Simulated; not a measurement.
# YH3O3: geometry relaxation (part 1 of 4)

- system: YH3O3 (14 atoms in the cell)
- method: DFT PBE+D3(BJ), scalar-relativistic, plane waves, PAW, no spin polarisation

The structure derives from a Materials Project entry. It belongs to a series of runs on one base structure; here: all molecular ions turned at random, relaxed. Figures and captions count atoms from 1; the log counts them from 0 in places.

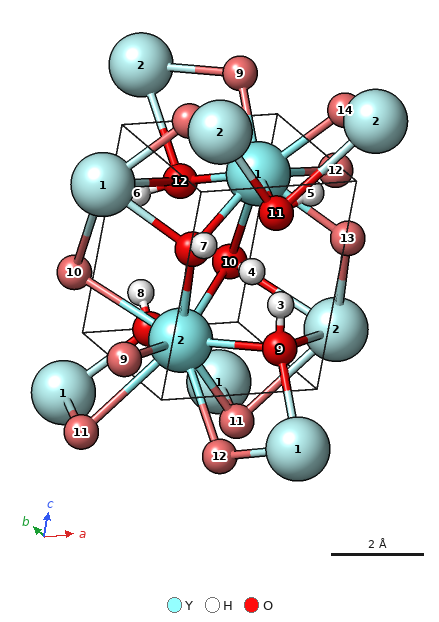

Fig. 1: The starting structure (ball-and-stick view of the cell of the calculation, set on other vectors, seen slightly off an axis; neighbours outside the cell are drawn fainter; atoms are numbered from 1 in the order of the input).

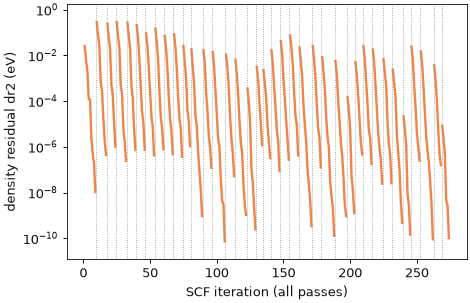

Fig. 2: Convergence of the self-consistent field: density residual dr2 against the SCF iteration. The dotted lines part the SCF passes of the relaxation: geometry steps, rejected trials and re-solves on a re-selected basis. The 37 passes take 5 to 10 iterations each, 274 in all.

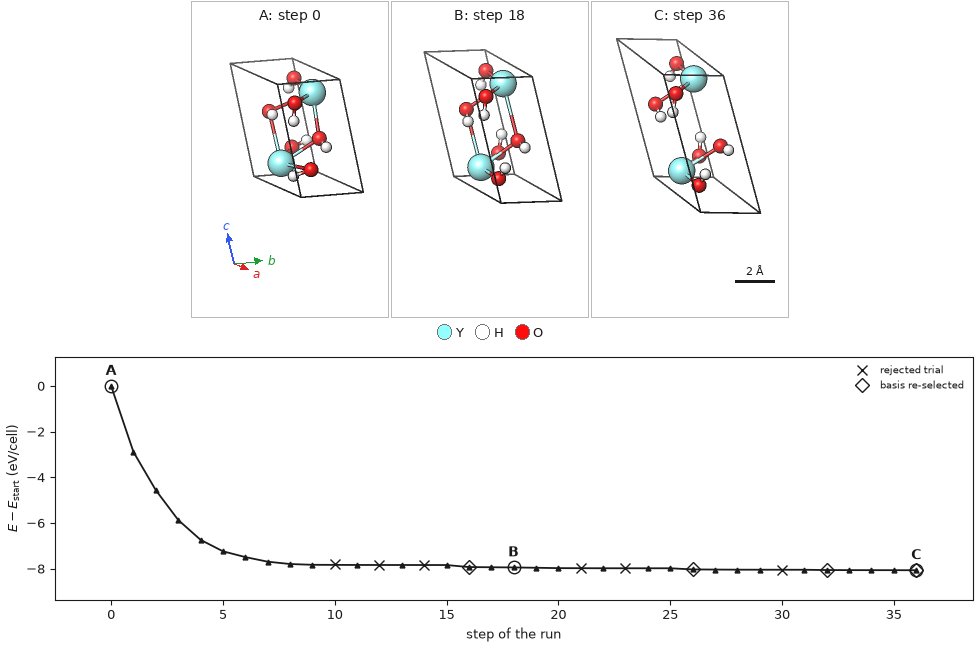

Fig. 3: Frames of the relaxation (ball-and-stick view of the cell of the calculation, seen slightly off an axis) above the curves, on which the letters mark them (the first geometry is step 0 here and step 1 in the log).

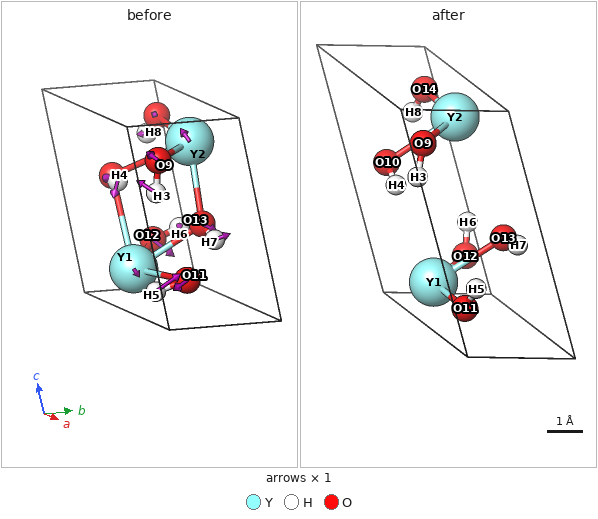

Fig. 4: Before (left) and after (right) the relaxation, at one scale (ball-and-stick view of the cell of the calculation, seen slightly off an axis). The pink arrows give the displacements (without the part carried along by the change of the cell), at true length. The energy falls by 8.063 eV per cell of the calculation in 32 geometry steps. The largest force component goes from 4.1 to 0.033 eV/Å. The pressure goes from 5.12 to 0.00 GPa. The line search rejected the trial steps at points 10, 12, 14, 21, 23, 30 (counted from 0) and went back. The basis was re-selected 3 times at an unchanged geometry, which shifts the energy a little without any move. H5 moves most relative to the cell: 0.96 Å. By element the largest moves are H 0.96 Å, O 0.84 Å, Y 0.53 Å. Cell: a 6.278 → 6.337 Å (+0.9 %), b 3.528 → 3.417 Å (−3.2 %), c 6.279 → 7.701 Å (+22.6 %), α 90.0° → 98.0°, β 120.0° → 127.0°, γ 90.0° → 89.8°. Volume +8.9 %. Among the contacts that change: Y2–O13 2.454 → 3.822 Å, Y1–O10 3.049 → 3.775 Å, Y2–O11 2.954 → 2.354 Å, Y1–O11 2.973 → 2.400 Å. Bonds break: Y2–O13 (2.45 → 3.82 Å). Among the angles that change: Y2–O11–H5 30.0° → 107.9°, Y1–O11–H5 63.7° → 125.1°, Y2–O10–H4 38.5° → 92.6°. The space group stays P1 (No. 1). The energy change given includes the shifts at the re-selections in mid-walk, which come without any move. A last SCF at the same geometry on a re-selected plane-wave basis shifts the energy by −2.7 meV per cell of the calculation. (Atoms are counted from 1 in the order of the input.)

The input and output of the run follow.

**Input**
```yaml
crystal:
  lattice:
    - [6.2782306576, 0.0, -0.0528581969]
    - [0.0, 3.5282270431, 0.0]
    - [-3.09161325, 0.0, 5.4656663661]
  atoms:
    - { symbol: "Y", position: [0.3334010641, 0.25, 0.1667638688] }
    - { symbol: "Y", position: [0.6665989359, 0.75, 0.8332361312] }
    - { symbol: H, position: [0.8389871098, 0.2446485699, 0.6340028943] }
    - { symbol: H, position: [0.4109463488, 0.2167754309, 0.6137984521] }
    - { symbol: H, position: [0.7391054121, 0.1268873622, 0.1349408017] }
    - { symbol: H, position: [0.1086904058, 0.8796707624, 0.300764312] }
    - { symbol: H, position: [0.7242874266, 0.75, 0.3598227517] }
    - { symbol: H, position: [0.1357174332, 0.75, 0.7760876554] }
    - { symbol: O, position: [0.9364661086, 0.2553514301, 0.8120110083] }
    - { symbol: O, position: [0.2595156894, 0.2832245691, 0.610885412] }
    - { symbol: O, position: [0.8147918332, 0.3731126378, 0.1939725822] }
    - { symbol: O, position: [0.1158563757, 0.6203292376, 0.2532217854] }
    - { symbol: O, position: [0.6052505352, 0.75, 0.4154933841] }
    - { symbol: O, position: [0.3103853215, 0.75, 0.8949989606] }
basis:
  ecutwfc: 420
kpoints:
  mp_grid: { grid: [4, 6, 4] }
hamiltonian:
  xc: pbe
  dispersion: d3bj
scf:
  occupations: { method: gaussian, width: 0.02 }
output:
  forces: true
  stress: true
  eigenvalues: true
relax:
  adjacent_minimum: "off"
  f_tol: 0.04
  max_steps: 70
  cell: { stress_tol: 0.2 }
```

Launched with:
```bash
dft run input.yaml --threads 2 --pin off --max-ram 5120MiB --backend cpu --events-out ev --progress --plain --runs-dir out
```

**Log**
```
Engine: dft, x86_64-unknown-linux-gnu
Pseudopotentials: kind: paw
Pseudopotential: Y, paw, valence charge 11, recommended cutoff 420 eV (normal), Y.paw
Pseudopotential: H, paw, valence charge 1, recommended cutoff 420 eV (normal), H.paw
Pseudopotential: O, paw, valence charge 6, recommended cutoff 420 eV (normal), O.paw
Functional definition: PBE
  parameter kappa = 0.804
  parameter beta = 0.06672455060314922
  exchange = pbe_x(kappa = kappa, mu = beta*pi^2/3)
  correlation = pbe_c(beta = beta)
Crystal: 14 atoms, lattice volume = 120.494 Å³
Basis set: ecut = 420 eV, 2363 PW (Γ), exchange–correlation on 90×48×90 points (8 copies of the dense FFT grid, shifted against one another)
Bands: 46, of which v1, the nominal top of the filled ones, is band 32 counted from 1 (31 counted from 0)
Symmetry: 1 space group operations
Space group: P1 (ITA 1), of the structure as read, at distance tolerance 4.9e-5 Å
k-points: 52 of 96 (time reversal used)
Non-local potential: Y, projectors of the file, l = 0: 3, l = 1: 2, l = 2: 2, l = 3: 1
Non-local potential: H, projectors of the file, l = 0: 2, l = 1: 1
Non-local potential: O, projectors of the file, l = 0: 2, l = 1: 2, l = 2: 1
PAW form: soft (Blöchl's): semilocal exchange-correlation on the pseudo side does not see the compensation charge
PAW one-centre angular grid: Y, 590 points (default); XC on 64 Gauss nodes
PAW one-centre angular grid: H, 110 points (default); XC on 64 Gauss nodes
PAW one-centre angular grid: O, 110 points (default); XC on 64 Gauss nodes
Initial density: superposition of atomic densities (neutral atoms: chi_scale 0, normalization atom), corrected by the library's trained network
Initial wavefunctions: pseudopotential atomic-orbital guess
Functional: x = pbe(κ = 0.804, μ = 0.2195149727645171), c = pbe(β = 0.06672455060314922)
SCF iter   1: F=—  HF=-11202.800197 eV  |F-HF|=—  |Δ(HF+E_count)|=         —  Δρ=5.60e-3  dr2=2.57e-2  ethr=1.77e-3  ⟨swp⟩=6.0  Hψ=9864  notcnv=0  defer=182
preconditioner: auto → Resta (q_TF=auto, 2.455 Å⁻¹)  ε∞=3.7  [insulator: Δε(μ)=1.142 eV  Ē_g=15.984 eV  σ=0.020 eV  W_gap=1.00  n_scr=32 (ndim 8)  ℏωp=26.2 eV  f_vac=0.022  D(μ)=0.00/eV (n_scr^D=0)  ε∞_Penn≈3.7]
SCF iter   2: F=—  HF=-11202.794007 eV  |F-HF|=—  |Δ(HF+E_count)|=   6.19e-3  Δρ=2.95e-3  dr2=6.00e-3  ethr=4.02e-5  ⟨swp⟩=2.2  Hψ=3998  notcnv=0  defer=302
SCF iter   3: F=—  HF=-11202.793494 eV  |F-HF|=—  |Δ(HF+E_count)|=   5.14e-4  Δρ=1.32e-3  dr2=2.11e-3  ethr=9.37e-6  ⟨swp⟩=2.0  Hψ=3474  notcnv=0  defer=302
SCF iter   4: F=—  HF=-11202.793428 eV  |F-HF|=—  |Δ(HF+E_count)|=   6.56e-5  Δρ=3.49e-4  dr2=1.26e-4  ethr=3.30e-6  ⟨swp⟩=2.0  Hψ=3056  notcnv=0  defer=302
SCF iter   5: F=—  HF=-11202.793477 eV  |F-HF|=—  |Δ(HF+E_count)|=   4.88e-5  Δρ=3.22e-4  dr2=1.16e-4  ethr=1.97e-7  ⟨swp⟩=2.6  Hψ=3581  notcnv=0  defer=302
SCF iter   6: F=—  HF=-11202.793460 eV  |F-HF|=—  |Δ(HF+E_count)|=   1.65e-5  Δρ=5.57e-5  dr2=2.42e-6  ethr=1.81e-7  ⟨swp⟩=2.0  Hψ=3066  notcnv=0  defer=302
SCF iter   7: F=—  HF=-11202.793376 eV  |F-HF|=—  |Δ(HF+E_count)|=   8.40e-5  Δρ=2.28e-5  dr2=5.15e-7  ethr=3.79e-9  ⟨swp⟩=2.1  Hψ=3332  notcnv=0  defer=302
SCF iter   8: F=—  HF=-11202.793376 eV  |F-HF|=—  |Δ(HF+E_count)|=   1.76e-7  Δρ=1.29e-5  dr2=1.79e-7  ethr=8.05e-10  ⟨swp⟩=2.0  Hψ=3236  notcnv=0  defer=302
SCF iter   9: F=-11202.793376 eV  HF=-11202.793376 eV  |F-HF|=2.78e-9  |Δ(HF+E_count)|=  2.66e-10  Δρ=3.43e-6  dr2=1.06e-8  ethr=1.56e-10  ⟨swp⟩=12.0  Hψ=10330  notcnv=0
SCF 1 converged in 9 iterations: F = -11202.793376 eV  dr2 = 1.06e-8
  greatest PAW one-centre occupation: 0.993 electrons in one spin orbital (limit 2), on the Y atom at site 0 (counted from 0), in its partial waves of l = 0
relax step   1: F+E_penalty+E_count = -11202.79337648 eV  Δ(F+E_penalty+E_count) = +0.000e0 eV  max|allowed force component| = 4.113e0 eV/Å  Δτ_max = 0.0000 Å  P = +5.120 GPa  Ω = 120.494 Å³  (9 SCF iters, dr2 threshold 1.00e-7 eV, accepted)
Crystal: 14 atoms, lattice volume = 122.622 Å³
Basis set: ecut = 420 eV, 2365 PW (Γ), exchange–correlation on 90×48×90 points (8 copies of the dense FFT grid, shifted against one another)
Initial density: handed on by an earlier stage of this run
Initial wavefunctions: those handed on with the density
iter 1 solved again at ethr=4.52e-4 eV; its pass at ethr=3.10e-3 eV (dr2=2.89e-1 eV) is discarded
SCF iter   1: F=—  HF=-11205.695588 eV  |F-HF|=—  |Δ(HF+E_count)|=         —  Δρ=2.90e-2  dr2=2.91e-1  ethr=4.52e-4  ⟨swp⟩=3.0  Hψ=11648  notcnv=0
preconditioner: auto → Resta (q_TF=auto, 2.448 Å⁻¹)  ε∞=3.6  [insulator: Δε(μ)=2.361 eV  Ē_g=16.202 eV  σ=0.020 eV  W_gap=1.00  n_scr=32 (ndim 8)  ℏωp=26.0 eV  f_vac=0.029  D(μ)=0.00/eV (n_scr^D=0)  ε∞_Penn≈3.6]
SCF iter   2: F=—  HF=-11205.681540 eV  |F-HF|=—  |Δ(HF+E_count)|=   1.40e-2  Δρ=1.47e-2  dr2=7.37e-2  ethr=4.52e-4  ⟨swp⟩=2.1  Hψ=3641  notcnv=0
SCF iter   3: F=—  HF=-11205.687493 eV  |F-HF|=—  |Δ(HF+E_count)|=   5.95e-3  Δρ=5.78e-3  dr2=2.46e-2  ethr=1.15e-4  ⟨swp⟩=2.0  Hψ=4122  notcnv=0  defer=259
SCF iter   4: F=—  HF=-11205.684536 eV  |F-HF|=—  |Δ(HF+E_count)|=   2.96e-3  Δρ=8.36e-4  dr2=6.52e-4  ethr=3.84e-5  ⟨swp⟩=2.0  Hψ=3497  notcnv=0  defer=323
SCF iter   5: F=—  HF=-11205.684761 eV  |F-HF|=—  |Δ(HF+E_count)|=   2.25e-4  Δρ=5.30e-4  dr2=2.86e-4  ethr=1.02e-6  ⟨swp⟩=2.2  Hψ=3347  notcnv=0  defer=323
SCF iter   6: F=—  HF=-11205.684720 eV  |F-HF|=—  |Δ(HF+E_count)|=   4.15e-5  Δρ=1.36e-4  dr2=1.58e-5  ethr=4.47e-7  ⟨swp⟩=2.0  Hψ=3140  notcnv=0  defer=323
SCF iter   7: F=—  HF=-11205.684727 eV  |F-HF|=—  |Δ(HF+E_count)|=   7.49e-6  Δρ=4.27e-5  dr2=1.77e-6  ethr=2.47e-8  ⟨swp⟩=2.1  Hψ=3110  notcnv=0  defer=323
SCF iter   8: F=-11205.684728 eV  HF=-11205.684728 eV  |F-HF|=1.20e-7  |Δ(HF+E_count)|=   9.17e-7  Δρ=2.08e-5  dr2=4.43e-7  ethr=2.19e-9  ⟨swp⟩=10.8  Hψ=11224  notcnv=0
SCF 2 converged in 8 iterations: F = -11205.684728 eV  dr2 = 4.43e-7
relax step   2: F+E_penalty+E_count = -11205.68472793 eV  Δ(F+E_penalty+E_count) = -2.891e0 eV  max|allowed force component| = 3.689e0 eV/Å  Δτ_max = 0.1992 Å  P = +0.280 GPa  Ω = 122.622 Å³  energy of the carried Pulay correction = -1.012e-2 eV  (8 SCF iters, dr2 threshold 1.40e-6 eV, accepted)
[... from here on the SCF iterations and repeated set-up lines of each step are left out, up to the last step ...]
SCF 3 converged in 7 iterations: F = -11207.357765 eV  dr2 = 1.00e-6
relax step   3: F+E_penalty+E_count = -11207.35776497 eV  Δ(F+E_penalty+E_count) = -1.673e0 eV  max|allowed force component| = 3.665e0 eV/Å  Δτ_max = 0.1949 Å  P = -0.951 GPa  Ω = 122.530 Å³  energy of the carried Pulay correction = -9.686e-3 eV  (7 SCF iters, dr2 threshold 1.40e-6 eV, accepted)
SCF 4 converged in 8 iterations: F = -11208.658641 eV  dr2 = 2.39e-7
relax step   4: F+E_penalty+E_count = -11208.65864072 eV  Δ(F+E_penalty+E_count) = -1.301e0 eV  max|allowed force component| = 2.224e0 eV/Å  Δτ_max = 0.1924 Å  P = -0.064 GPa  Ω = 122.380 Å³  energy of the carried Pulay correction = -8.977e-3 eV  (8 SCF iters, dr2 threshold 1.40e-6 eV, accepted)
SCF 5 converged in 7 iterations: F = -11209.528047 eV  dr2 = 7.26e-7
relax step   5: F+E_penalty+E_count = -11209.52804697 eV  Δ(F+E_penalty+E_count) = -8.694e-1 eV  max|allowed force component| = 1.774e0 eV/Å  Δτ_max = 0.1948 Å  P = +0.528 GPa  Ω = 123.166 Å³  energy of the carried Pulay correction = -1.268e-2 eV  (7 SCF iters, dr2 threshold 1.40e-6 eV, accepted)
SCF 6 converged in 7 iterations: F = -11210.029383 eV  dr2 = 7.47e-7
relax step   6: F+E_penalty+E_count = -11210.02938326 eV  Δ(F+E_penalty+E_count) = -5.013e-1 eV  max|allowed force component| = 1.106e0 eV/Å  Δτ_max = 0.2000 Å  P = +0.880 GPa  Ω = 123.876 Å³  energy of the carried Pulay correction = -1.600e-2 eV  (7 SCF iters, dr2 threshold 1.40e-6 eV, accepted)
SCF 7 converged in 7 iterations: F = -11210.282967 eV  dr2 = 4.20e-7
relax step   7: F+E_penalty+E_count = -11210.28296662 eV  Δ(F+E_penalty+E_count) = -2.536e-1 eV  max|allowed force component| = 8.938e-1 eV/Å  Δτ_max = 0.2000 Å  P = +0.317 GPa  Ω = 124.807 Å³  energy of the carried Pulay correction = -2.033e-2 eV  (7 SCF iters, dr2 threshold 1.40e-6 eV, accepted)
SCF 8 converged in 7 iterations: F = -11210.484316 eV  dr2 = 7.88e-7
relax step   8: F+E_penalty+E_count = -11210.48431608 eV  Δ(F+E_penalty+E_count) = -2.013e-1 eV  max|allowed force component| = 6.783e-1 eV/Å  Δτ_max = 0.2000 Å  P = -0.008 GPa  Ω = 124.941 Å³  energy of the carried Pulay correction = -2.095e-2 eV  (7 SCF iters, dr2 threshold 1.40e-6 eV, accepted)
SCF 9 converged in 7 iterations: F = -11210.586629 eV  dr2 = 4.82e-7
relax step   9: F+E_penalty+E_count = -11210.58662882 eV  Δ(F+E_penalty+E_count) = -1.023e-1 eV  max|allowed force component| = 2.573e-1 eV/Å  Δτ_max = 0.2000 Å  P = -0.151 GPa  Ω = 125.663 Å³  energy of the carried Pulay correction = -2.428e-2 eV  (7 SCF iters, dr2 threshold 1.40e-6 eV, accepted)
SCF 10 converged in 7 iterations: F = -11210.620832 eV  dr2 = 3.67e-7
relax step  10: F+E_penalty+E_count = -11210.62083232 eV  Δ(F+E_penalty+E_count) = -3.420e-2 eV  max|allowed force component| = 1.403e-1 eV/Å  Δτ_max = 0.2000 Å  P = -0.109 GPa  Ω = 126.619 Å³  energy of the carried Pulay correction = -2.866e-2 eV  (7 SCF iters, dr2 threshold 1.40e-6 eV, accepted)
SCF 11 converged in 6 iterations: F = -11210.598455 eV  dr2 = 1.07e-6
relax step  11: F+E_penalty+E_count = -11210.59845461 eV  Δ(F+E_penalty+E_count) = +2.238e-2 eV  max|allowed force component| = 1.285e0 eV/Å  Δτ_max = 0.0664 Å  P = +0.564 GPa  Ω = 126.101 Å³  energy of the carried Pulay correction = -2.629e-2 eV  (6 SCF iters, dr2 threshold 1.23e-6 eV, rejected (line search))
SCF 12 converged in 9 iterations: F = -11210.628006 eV  dr2 = 9.31e-10
relax step  12: F+E_penalty+E_count = -11210.62800593 eV  Δ(F+E_penalty+E_count) = -7.174e-3 eV  max|allowed force component| = 7.551e-2 eV/Å  Δτ_max = 0.0332 Å  P = +0.004 GPa  Ω = 126.236 Å³  energy of the carried Pulay correction = -2.691e-2 eV  (9 SCF iters, accepted)
SCF 13 converged in 7 iterations: F = -11210.629348 eV  dr2 = 1.22e-7
relax step  13: F+E_penalty+E_count = -11210.62934766 eV  Δ(F+E_penalty+E_count) = -1.342e-3 eV  max|allowed force component| = 7.276e-2 eV/Å  Δτ_max = 0.0469 Å  P = +0.151 GPa  Ω = 125.902 Å³  energy of the carried Pulay correction = -2.537e-2 eV  (7 SCF iters, dr2 threshold 3.56e-7 eV, rejected (line search))
SCF 14 converged in 10 iterations: F = -11210.629732 eV  dr2 = 7.27e-11
relax step  14: F+E_penalty+E_count = -11210.62973212 eV  Δ(F+E_penalty+E_count) = -1.726e-3 eV  max|allowed force component| = 5.731e-2 eV/Å  Δτ_max = 0.0229 Å  P = -0.115 GPa  Ω = 126.233 Å³  energy of the carried Pulay correction = -2.689e-2 eV  (10 SCF iters, accepted)
SCF 15 converged in 7 iterations: F = -11210.630147 eV  dr2 = 5.17e-8
relax step  15: F+E_penalty+E_count = -11210.63014707 eV  Δ(F+E_penalty+E_count) = -4.150e-4 eV  max|allowed force component| = 4.591e-2 eV/Å  Δτ_max = 0.0500 Å  P = +0.117 GPa  Ω = 125.872 Å³  energy of the carried Pulay correction = -2.524e-2 eV  (7 SCF iters, dr2 threshold 2.05e-7 eV, rejected (line search))
SCF 16 converged in 9 iterations: F = -11210.631051 eV  dr2 = 1.05e-9
```

Run time: the PBE+D3(BJ) cell relaxation behind this (14 atoms in its input) needed 10 min of wall time on 2 threads of AMD EPYC 7R13 (Zen 3), with a peak memory of 0.63 GiB. The host was shared, and the program was a development build.
